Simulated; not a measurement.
# Reflection and absorption of CdSe

Cadmoselite (CdSe), hexagonal, space group P6₃mc (No. 186), with a = 4.300 Å and c = 7.020 Å. The response was computed with PBE, from independent transitions between the bands, on a mesh of 6 × 6 × 3 k-points, with Gaussian lines of 0.17 eV full width. The curves follow from the dielectric function for the field across the optic axis.

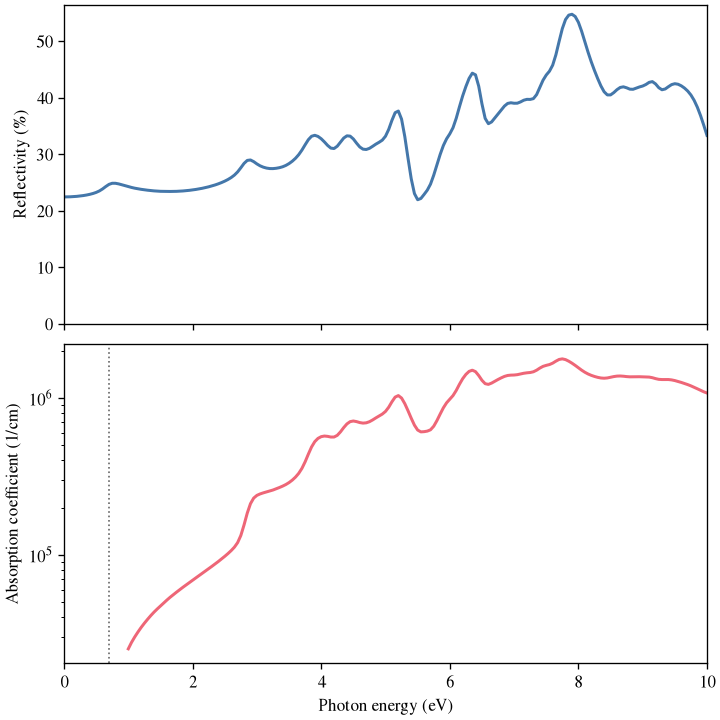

At normal incidence a surface in air reflects 22.5 % of light far below the gap, as long as the ions hold still. In the range shown reflectivity peaks at 7.9 eV with 55 %. The dotted line marks the smallest vertical gap on the mesh, 0.70 eV. The absorption curve is drawn from 1.0 eV on, since nearer the gap the width of the lines shapes it. At 2.0 eV the coefficient is 69000 per cm, so the intensity falls to 1/e within 145 nm.

Small bumps, above all near the onset, can be left over from the k-mesh. Excitons are missing, so measured absorption is stronger near its onset. Local fields are left out too. PBE as a rule gives too small a gap, so direct absorption probably starts at a higher energy in the real crystal.

Run time: 47 s on 4 threads of Arm Neoverse V2, shared host (SCF and optical response, PBE, CdSe, 4 atoms, k-mesh 7×7×4, cutoff 420 eV, dense mesh 6×6×3).
